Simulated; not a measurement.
**Molecular dynamics, with input and output: C₂H₄F₃GaO (part 1 of 3)**

C₂H₄F₃GaO, SMILES FC(F)(F)C[O][GaH2], computed with RKS r2SCAN-rvv10/def2-SVP.

The geometry comes from this level: PBE0-D4/def2-TZVP. Figures and captions count atoms from 1; the log counts them from 0 in places.

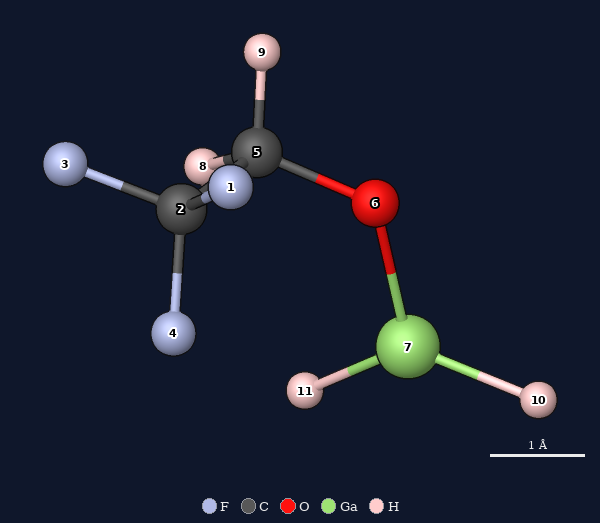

The structure as given in the input (ball-and-stick view, seen at a tilt; atoms are numbered from 1 in the order of the input). Sticks mark near contacts.

Input file:
```yaml
crystal:
  periodic: [false, false, false]
  atoms:
    - {symbol: F, position_ang: [0.431841, -0.978397, 2.042291]}
    - {symbol: C, position_ang: [-0.275541, -1.063113, 0.915954]}
    - {symbol: F, position_ang: [-1.299533, -1.895327, 1.135853]}
    - {symbol: F, position_ang: [0.520405, -1.638368, -0.006785]}
    - {symbol: C, position_ang: [-0.772662, 0.286369, 0.436713]}
    - {symbol: O, position_ang: [0.285823, 1.128321, 0.143432]}
    - {symbol: Ga, position_ang: [1.120344, 1.104202, -1.452391]}
    - {symbol: H, position_ang: [-1.432292, 0.084656, -0.419433]}
    - {symbol: H, position_ang: [-1.382808, 0.708623, 1.242875]}
    - {symbol: H, position_ang: [2.452579, 1.899890, -1.448349]}
    - {symbol: H, position_ang: [0.351845, 0.363135, -2.590160]}
basis:
  gaussian: {orbitals: def2-SVP}
hamiltonian: {xc: {name: r2SCAN}, dispersion: rvv10}
md: {timestep: 0.5 fs, n_steps: 50, ensemble: nvt_nose_hoover, temperature: 700, initial_velocities: maxwell_boltzmann, seed: 650}
```

Hardware: 4 threads of Arm Neoverse V2, 23 GiB of memory available, shared host.

Run as:
```bash
dft run in.yaml --threads 4 --pin off --events-out ev --progress --plain --max-ram 11315MiB
```

What the program printed:
```
Functional definition: r2SCAN+rVV10
  name "r2SCAN+rVV10"
  cite "Furness, Kaplan, Ning, Perdew & Sun, J. Phys. Chem. Lett. 11, 8208 (2020) doi:10.1021/acs.jpclett.0c02405"
  cite "Furness, Kaplan, Ning, Perdew & Sun, J. Phys. Chem. Lett. 11, 9248 (2020) doi:10.1021/acs.jpclett.0c03077"
  cite "Vydrov & Van Voorhis, J. Chem. Phys. 133, 244103 (2010) doi:10.1063/1.3521275"
  cite "Sabatini, Gorni & de Gironcoli, Phys. Rev. B 87, 041108(R) (2013) doi:10.1103/PhysRevB.87.041108"
  cite "Ning et al., Phys. Rev. B 106, 075422 (2022) doi:10.1103/PhysRevB.106.075422"
  parent "r2scan"
  parameter k0 = 0.174
  parameter k1 = 0.065
  parameter a1 = 4.9479
  exchange = r2scan_x(k0 = k0, k1 = k1, a1 = a1)
  correlation = r2scan_c + rvv10(11.95, 0.0093)
1490 factors; their error is unknown
mean field evaluation 1: about -64683.3118 eV, gradient 6.2e1 eV
mean field evaluation 2: about -64639.3851 eV, gradient 1.5e2 eV
mean field evaluation 4: about -64689.9099 eV, gradient 8.6e0 eV
mean field evaluation 8: about -64690.0378 eV, gradient 1.9e-1 eV
mean field evaluation 16: about -64689.9499 eV, gradient 3.8e-4 eV
mean field -64689.94985346 eV, -2377.3118086918 hartree, gradient 1.3e-5 eV, S^2 0.000000; 0 other end points of the search recorded, 0 dependent functions left out
the calculation of the forces begins
reference -64689.94986447 eV, -2377.3118090965 hartree; 41, 41 occupied and 95, 95 virtual orbitals, 1490 factors
md step     0: t =     0.00 fs  T =   700.0 K  F+E_penalty+E_count = -64689.94985346 eV  E_kin = 0.814338 eV  conserved = -64689.13551547 eV  (30 SCF iters)
these checks for a lower state are left out or cut short: starts, cluster_reference, orbital_swaps, neighbouring_geometries, increment
1490 factors; their error is unknown
mean field -64689.94580808 eV, -2377.3116600267 hartree, gradient 1.8e-5 eV, S^2 0.000000; 0 other end points of the search recorded, 0 dependent functions left out
the calculation of the forces begins
reference -64689.94581910 eV, -2377.3116604318 hartree; 41, 41 occupied and 95, 95 virtual orbitals, 1490 factors
md step     1: t =     0.50 fs  T =   696.5 K  F+E_penalty+E_count = -64689.94580808 eV  E_kin = 0.810228 eV  conserved = -64689.13558035 eV  (32 SCF iters)
[... from here on the SCF iterations and repeated set-up lines of each step are left out, up to the last step ...]
md step     2: t =     1.00 fs  T =   675.2 K  F+E_penalty+E_count = -64689.92097175 eV  E_kin = 0.785534 eV  conserved = -64689.13543810 eV  (32 SCF iters)
md step     3: t =     1.50 fs  T =   638.2 K  F+E_penalty+E_count = -64689.87761398 eV  E_kin = 0.742481 eV  conserved = -64689.13513500 eV  (32 SCF iters)
md step     4: t =     2.00 fs  T =   589.5 K  F+E_penalty+E_count = -64689.82050242 eV  E_kin = 0.685763 eV  conserved = -64689.13474685 eV  (32 SCF iters)
md step     5: t =     2.50 fs  T =   534.2 K  F+E_penalty+E_count = -64689.75575967 eV  E_kin = 0.621429 eV  conserved = -64689.13434772 eV  (32 SCF iters)
md step     6: t =     3.00 fs  T =   477.7 K  F+E_penalty+E_count = -64689.68970515 eV  E_kin = 0.555741 eV  conserved = -64689.13399599 eV  (32 SCF iters)
md step     7: t =     3.50 fs  T =   424.9 K  F+E_penalty+E_count = -64689.62792339 eV  E_kin = 0.494247 eV  conserved = -64689.13373059 eV  (32 SCF iters)
md step     8: t =     4.00 fs  T =   379.2 K  F+E_penalty+E_count = -64689.57462949 eV  E_kin = 0.441139 eV  conserved = -64689.13357373 eV  (32 SCF iters)
md step     9: t =     4.50 fs  T =   342.9 K  F+E_penalty+E_count = -64689.53230670 eV  E_kin = 0.398892 eV  conserved = -64689.13353326 eV  (31 SCF iters)
md step    10: t =     5.00 fs  T =   316.4 K  F+E_penalty+E_count = -64689.50158194 eV  E_kin = 0.368138 eV  conserved = -64689.13360493 eV  (32 SCF iters)
md step    11: t =     5.50 fs  T =   298.9 K  F+E_penalty+E_count = -64689.48132667 eV  E_kin = 0.347769 eV  conserved = -64689.13376766 eV  (32 SCF iters)
md step    12: t =     6.00 fs  T =   288.2 K  F+E_penalty+E_count = -64689.46903137 eV  E_kin = 0.335319 eV  conserved = -64689.13397963 eV  (32 SCF iters)
md step    13: t =     6.50 fs  T =   281.7 K  F+E_penalty+E_count = -64689.46151845 eV  E_kin = 0.327677 eV  conserved = -64689.13417366 eV  (32 SCF iters)
md step    14: t =     7.00 fs  T =   276.9 K  F+E_penalty+E_count = -64689.45602661 eV  E_kin = 0.322169 eV  conserved = -64689.13426332 eV  (32 SCF iters)
md step    15: t =     7.50 fs  T =   273.2 K  F+E_penalty+E_count = -64689.45152454 eV  E_kin = 0.317838 eV  conserved = -64689.13417362 eV  (32 SCF iters)
md step    16: t =     8.00 fs  T =   272.0 K  F+E_penalty+E_count = -64689.44977478 eV  E_kin = 0.316460 eV  conserved = -64689.13389343 eV  (31 SCF iters)
md step    17: t =     8.50 fs  T =   277.2 K  F+E_penalty+E_count = -64689.45535708 eV  E_kin = 0.322510 eV  conserved = -64689.13352663 eV  (32 SCF iters)
md step    18: t =     9.00 fs  T =   293.5 K  F+E_penalty+E_count = -64689.47396533 eV  E_kin = 0.341477 eV  conserved = -64689.13328312 eV  (31 SCF iters)
md step    19: t =     9.50 fs  T =   323.9 K  F+E_penalty+E_count = -64689.50921936 eV  E_kin = 0.376778 eV  conserved = -64689.13337146 eV  (32 SCF iters)
md step    20: t =    10.00 fs  T =   366.9 K  F+E_penalty+E_count = -64689.55962451 eV  E_kin = 0.426870 eV  conserved = -64689.13384750 eV  (31 SCF iters)
md step    21: t =    10.50 fs  T =   416.5 K  F+E_penalty+E_count = -64689.61783160 eV  E_kin = 0.484563 eV  conserved = -64689.13455570 eV  (31 SCF iters)
md step    22: t =    11.00 fs  T =   463.6 K  F+E_penalty+E_count = -64689.67298289 eV  E_kin = 0.539272 eV  conserved = -64689.13522766 eV  (33 SCF iters)
md step    23: t =    11.50 fs  T =   499.3 K  F+E_penalty+E_count = -64689.71472206 eV  E_kin = 0.580855 eV  conserved = -64689.13564448 eV  (33 SCF iters)
md step    24: t =    12.00 fs  T =   518.2 K  F+E_penalty+E_count = -64689.73652252 eV  E_kin = 0.602854 eV  conserved = -64689.13572986 eV  (32 SCF iters)
md step    25: t =    12.50 fs  T =   519.0 K  F+E_penalty+E_count = -64689.73694450 eV  E_kin = 0.603770 eV  conserved = -64689.13553397 eV  (32 SCF iters)
md step    26: t =    13.00 fs  T =   504.1 K  F+E_penalty+E_count = -64689.71896203 eV  E_kin = 0.586455 eV  conserved = -64689.13516758 eV  (32 SCF iters)
md step    27: t =    13.50 fs  T =   478.4 K  F+E_penalty+E_count = -64689.68830425 eV  E_kin = 0.556520 eV  conserved = -64689.13474305 eV  (32 SCF iters)
md step    28: t =    14.00 fs  T =   447.5 K  F+E_penalty+E_count = -64689.65170187 eV  E_kin = 0.520603 eV  conserved = -64689.13434713 eV  (32 SCF iters)
md step    29: t =    14.50 fs  T =   416.9 K  F+E_penalty+E_count = -64689.61548814 eV  E_kin = 0.484979 eV  conserved = -64689.13403688 eV  (32 SCF iters)
md step    30: t =    15.00 fs  T =   390.8 K  F+E_penalty+E_count = -64689.58464642 eV  E_kin = 0.454598 eV  conserved = -64689.13384619 eV  (31 SCF iters)
md step    31: t =    15.50 fs  T =   371.8 K  F+E_penalty+E_count = -64689.56222387 eV  E_kin = 0.432492 eV  conserved = -64689.13379587 eV  (32 SCF iters)
md step    32: t =    16.00 fs  T =   360.5 K  F+E_penalty+E_count = -64689.54899730 eV  E_kin = 0.419433 eV  conserved = -64689.13389291 eV  (32 SCF iters)
md step    33: t =    16.50 fs  T =   355.7 K  F+E_penalty+E_count = -64689.54336143 eV  E_kin = 0.413827 eV  conserved = -64689.13413286 eV  (33 SCF iters)
md step    34: t =    17.00 fs  T =   354.0 K  F+E_penalty+E_count = -64689.54147183 eV  E_kin = 0.411864 eV  conserved = -64689.13448411 eV  (33 SCF iters)
md step    35: t =    17.50 fs  T =   350.8 K  F+E_penalty+E_count = -64689.53782642 eV  E_kin = 0.408114 eV  conserved = -64689.13487418 eV  (32 SCF iters)
md step    36: t =    18.00 fs  T =   341.1 K  F+E_penalty+E_count = -64689.52650948 eV  E_kin = 0.396787 eV  conserved = -64689.13517545 eV  (32 SCF iters)
md step    37: t =    18.50 fs  T =   321.3 K  F+E_penalty+E_count = -64689.50325209 eV  E_kin = 0.373778 eV  conserved = -64689.13521622 eV  (33 SCF iters)
md step    38: t =    19.00 fs  T =   291.6 K  F+E_penalty+E_count = -64689.46803443 eV  E_kin = 0.339199 eV  conserved = -64689.13485430 eV  (31 SCF iters)
md step    39: t =    19.50 fs  T =   257.2 K  F+E_penalty+E_count = -64689.42708298 eV  E_kin = 0.299256 eV  conserved = -64689.13410398 eV  (32 SCF iters)
md step    40: t =    20.00 fs  T =   228.3 K  F+E_penalty+E_count = -64689.39236675 eV  E_kin = 0.265640 eV  conserved = -64689.13324048 eV  (32 SCF iters)
md step    41: t =    20.50 fs  T =   216.0 K  F+E_penalty+E_count = -64689.37724790 eV  E_kin = 0.251271 eV  conserved = -64689.13271678 eV  (32 SCF iters)
md step    42: t =    21.00 fs  T =   226.8 K  F+E_penalty+E_count = -64689.38970199 eV  E_kin = 0.263817 eV  conserved = -64689.13285903 eV  (32 SCF iters)
md step    43: t =    21.50 fs  T =   258.9 K  F+E_penalty+E_count = -64689.42753903 eV  E_kin = 0.301182 eV  conserved = -64689.13359740 eV  (32 SCF iters)
md step    44: t =    22.00 fs  T =   303.0 K  F+E_penalty+E_count = -64689.47940922 eV  E_kin = 0.352441 eV  conserved = -64689.13452830 eV  (32 SCF iters)
md step    45: t =    22.50 fs  T =   346.8 K  F+E_penalty+E_count = -64689.53073024 eV  E_kin = 0.403437 eV  conserved = -64689.13523309 eV  (32 SCF iters)
md step    46: t =    23.00 fs  T =   380.7 K  F+E_penalty+E_count = -64689.57002352 eV  E_kin = 0.442881 eV  conserved = -64689.13551980 eV  (32 SCF iters)
md step    47: t =    23.50 fs  T =   400.1 K  F+E_penalty+E_count = -64689.59207098 eV  E_kin = 0.465501 eV  conserved = -64689.13542722 eV  (32 SCF iters)
md step    48: t =    24.00 fs  T =   405.6 K  F+E_penalty+E_count = -64689.59759811 eV  E_kin = 0.471856 eV  conserved = -64689.13510501 eV  (32 SCF iters)
md step    49: t =    24.50 fs  T =   400.8 K  F+E_penalty+E_count = -64689.59114567 eV  E_kin = 0.466322 eV  conserved = -64689.13470313 eV  (32 SCF iters)
these checks for a lower state are left out or cut short: starts, cluster_reference, orbital_swaps, neighbouring_geometries, increment
1490 factors; their error is unknown
mean field -64689.57876613 eV, -2377.2981714840 hartree, gradient 1.6e-5 eV, S^2 0.000000; 0 other end points of the search recorded, 0 dependent functions left out
the calculation of the forces begins
reference -64689.57877728 eV, -2377.2981718935 hartree; 41, 41 occupied and 95, 95 virtual orbitals, 1490 factors
1490 factors; their error is unknown
mean field evaluation 416: about -64689.5788 eV, gradient 1.9e-5 eV
mean field -64689.57876613 eV, -2377.2981714840 hartree, gradient 1.9e-5 eV, S^2 0.000000; 1 other end points of the search recorded, 0 dependent functions left out
the calculation of the forces begins
reference -64689.57877728 eV, -2377.2981718935 hartree; 41, 41 occupied and 95, 95 virtual orbitals, 1490 factors
md step    50: t =    25.00 fs  T =   391.0 K  F+E_penalty+E_count = -64689.57876613 eV  E_kin = 0.454836 eV  conserved = -64689.13432634 eV  (31 SCF iters)
```

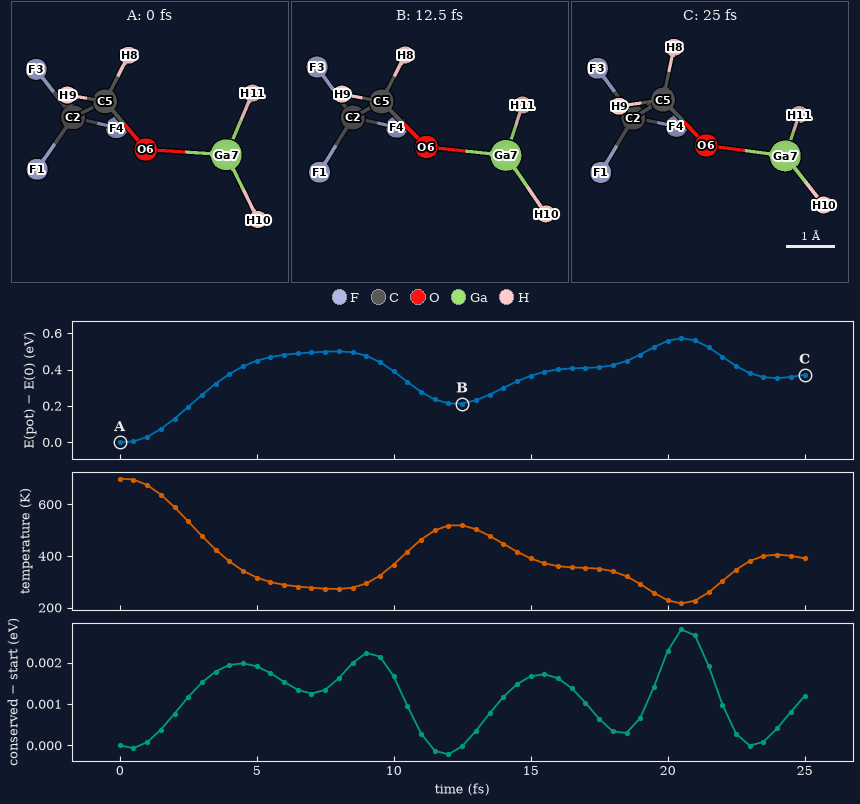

Frames of the molecular dynamics (ball-and-stick, seen at a tilt) above the curves, on which the letters mark them. The trajectory kept here has 51 frames over 25 fs. The temperature starts at 700 K, ranges from 216 to 700 K and averages 358 K over the second half. The potential energy ends 0.371 eV above its first value. The conserved quantity stays within 0.003 eV. After an unweighted best fit of the last frame on the first, the root-mean-square displacement is 0.32 Å, and H11 has moved furthest (0.75 Å).

```
Total energy: -64689.57877728 eV, -2377.2981718935 hartree
Atom 0 at     0.523654    -0.952327     1.991023 Å, force    -0.689960    -0.260644     0.010082 eV/Å
Atom 1 at    -0.269112    -1.058359     0.909911 Å, force    -0.167481     0.015208    -0.804080 eV/Å
Atom 2 at    -1.318178    -1.884992     1.101208 Å, force     0.324080    -0.005997     0.828127 eV/Å
Atom 3 at     0.482898    -1.646296    -0.030635 Å, force     0.432284    -0.119064    -0.446791 eV/Å
Atom 4 at    -0.817488     0.280245     0.469861 Å, force    -0.343617     1.510049     3.017810 eV/Å
Atom 5 at     0.187491     1.199850     0.123920 Å, force    -0.391592    -0.639592    -1.037835 eV/Å
Atom 6 at     1.140318     1.081535    -1.432529 Å, force    -0.192382     0.003058     0.358629 eV/Å
Atom 7 at    -1.737973     0.131733    -0.163321 Å, force     0.926083     0.179534    -0.166021 eV/Å
Atom 8 at    -1.210692     0.694737     1.501546 Å, force     0.099052    -0.717339    -1.655430 eV/Å
Atom 9 at     2.062077     2.327636    -1.581944 Å, force    -0.026961    -0.151186    -0.010751 eV/Å
Atom 10 at     0.840444    -0.185634    -2.289721 Å, force     0.030495     0.185973    -0.093740 eV/Å
Dipole moment:    -0.090871     0.175913    -0.336058 e Å
```

Trajectory as extended XYZ (Å, eV, eV/Å), 51 frames, from step=0 to step=50:
```
11
Properties=species:S:1:pos:R:3:forces:R:3 step=0 time_fs=0.0 energy=-64689.94985 temperature=700.0
F     0.4318   -0.9784    2.0423    0.1332   0.0852   0.1945
C    -0.2755   -1.0631    0.9160   -0.0672   0.1036   0.0448
F    -1.2995   -1.8953    1.1359   -0.2278  -0.1220   0.0132
F     0.5204   -1.6384   -0.0068    0.1883  -0.0328  -0.2690
C    -0.7727    0.2864    0.4367    0.1970  -0.1150   0.0684
O     0.2858    1.1283    0.1434    0.2021   0.0969  -0.0456
Ga    1.1203    1.1042   -1.4524    0.0627  -0.0348  -0.0546
H    -1.4323    0.0847   -0.4194   -0.2339  -0.0819  -0.2517
H    -1.3828    0.7086    1.2429   -0.2051   0.1038   0.2400
H     2.4526    1.8999   -1.4483   -0.0552  -0.0236   0.0213
H     0.3518    0.3631   -2.5902    0.0061   0.0207   0.0387
11
Properties=species:S:1:pos:R:3:forces:R:3 step=1 time_fs=0.5 energy=-64689.94581 temperature=696.5
F     0.4344   -0.9763    2.0406    0.1644   0.0071   0.2795
C    -0.2734   -1.0670    0.9176   -0.2278   0.3853  -0.0980
F    -1.3015   -1.8954    1.1338   -0.1757  -0.1379   0.0551
F     0.5197   -1.6389   -0.0072    0.2204  -0.0725  -0.2755
C    -0.7711    0.2913    0.4423   -0.2869  -0.3290   0.0432
O     0.2827    1.1274    0.1409    0.2548   0.2476   0.1229
Ga    1.1208    1.1041   -1.4519    0.0231  -0.0956  -0.0831
H    -1.4297    0.0955   -0.4247   -0.1339  -0.1186  -0.0712
H    -1.4149    0.6940    1.2519    0.1868   0.0724  -0.0529
H     2.4477    1.9026   -1.4587   -0.0225   0.0089   0.0402
H     0.3637    0.3425   -2.5841   -0.0025   0.0324   0.0397
11
Properties=species:S:1:pos:R:3:forces:R:3 step=2 time_fs=1.0 energy=-64689.92097 temperature=675.2
F     0.4370   -0.9742    2.0389    0.1952  -0.0700   0.3625
C    -0.2713   -1.0709    0.9193   -0.3840   0.6561  -0.2346
F    -1.3035   -1.8954    1.1318   -0.1219  -0.1520   0.0959
F     0.5190   -1.6394   -0.0077    0.2503  -0.1104  -0.2804
C    -0.7696    0.2961    0.4479   -0.7758  -0.5567  -0.0041
O     0.2796    1.1265    0.1384    0.3167   0.3996   0.2836
Ga    1.1212    1.1041   -1.4514   -0.0165  -0.1577  -0.1138
H    -1.4274    0.1061   -0.4300   -0.0365  -0.1544   0.1147
H    -1.4465    0.6795    1.2608    0.5716   0.0579  -0.3251
H     2.4427    1.9053   -1.4690    0.0102   0.0418   0.0579
H     0.3756    0.3219   -2.5780   -0.0093   0.0458   0.0433
11
Properties=species:S:1:pos:R:3:forces:R:3 step=3 time_fs=1.5 energy=-64689.87761 temperature=638.2
F     0.4396   -0.9721    2.0372    0.2243  -0.1455   0.4420
C    -0.2693   -1.0746    0.9210   -0.5330   0.9123  -0.3632
F    -1.3055   -1.8955    1.1298   -0.0667  -0.1639   0.1355
F     0.5183   -1.6399   -0.0082    0.2770  -0.1452  -0.2830
C    -0.7683    0.3009    0.4535   -1.2346  -0.7999  -0.0811
O     0.2765    1.1257    0.1359    0.3863   0.5507   0.4344
Ga    1.1217    1.1040   -1.4510   -0.0549  -0.2202  -0.1456
H    -1.4252    0.1164   -0.4352    0.0487  -0.1910   0.2919
H    -1.4767    0.6651    1.2690    0.9259   0.0675  -0.5541
H     2.4377    1.9081   -1.4792    0.0415   0.0743   0.0744
H     0.3874    0.3014   -2.5718   -0.0145   0.0608   0.0491
11
Properties=species:S:1:pos:R:3:forces:R:3 step=4 time_fs=2.0 energy=-64689.82050 temperature=589.5
F     0.4422   -0.9701    2.0356    0.2506  -0.2186   0.5161
C    -0.2675   -1.0782    0.9225   -0.6723   1.1511  -0.4828
F    -1.3075   -1.8955    1.1279   -0.0108  -0.1735   0.1737
F     0.5177   -1.6405   -0.0088    0.2995  -0.1758  -0.2830
C    -0.7672    0.3054    0.4591   -1.6376  -1.0549  -0.1874
O     0.2735    1.1250    0.1335    0.4615   0.6987   0.5737
Ga    1.1221    1.1039   -1.4505   -0.0909  -0.2820  -0.1770
H    -1.4229    0.1261   -0.4396    0.1147  -0.2296   0.4488
H    -1.5047    0.6509    1.2758    1.2335   0.1022  -0.7280
H     2.4329    1.9111   -1.4891    0.0699   0.1052   0.0894
H     0.3992    0.2811   -2.5655   -0.0182   0.0773   0.0565
11
Properties=species:S:1:pos:R:3:forces:R:3 step=5 time_fs=2.5 energy=-64689.75576 temperature=534.2
F     0.4449   -0.9680    2.0341    0.2727  -0.2888   0.5834
C    -0.2657   -1.0815    0.9240   -0.7994   1.3697  -0.5923
F    -1.3095   -1.8956    1.1259    0.0456  -0.1808   0.2107
F     0.5171   -1.6411   -0.0093    0.3171  -0.2016  -0.2797
C    -0.7664    0.3098    0.4647   -1.9676  -1.3152  -0.3178
O     0.2706    1.1243    0.1312    0.5394   0.8412   0.7005
Ga    1.1226    1.1038   -1.4501   -0.1234  -0.3419  -0.2067
H    -1.4203    0.1354   -0.4429    0.1572  -0.2708   0.5766
H    -1.5298    0.6370    1.2808    1.4850   0.1595  -0.8425
H     2.4282    1.9143   -1.4989    0.0939   0.1337   0.1029
H     0.4109    0.2610   -2.5590   -0.0205   0.0951   0.0649
```
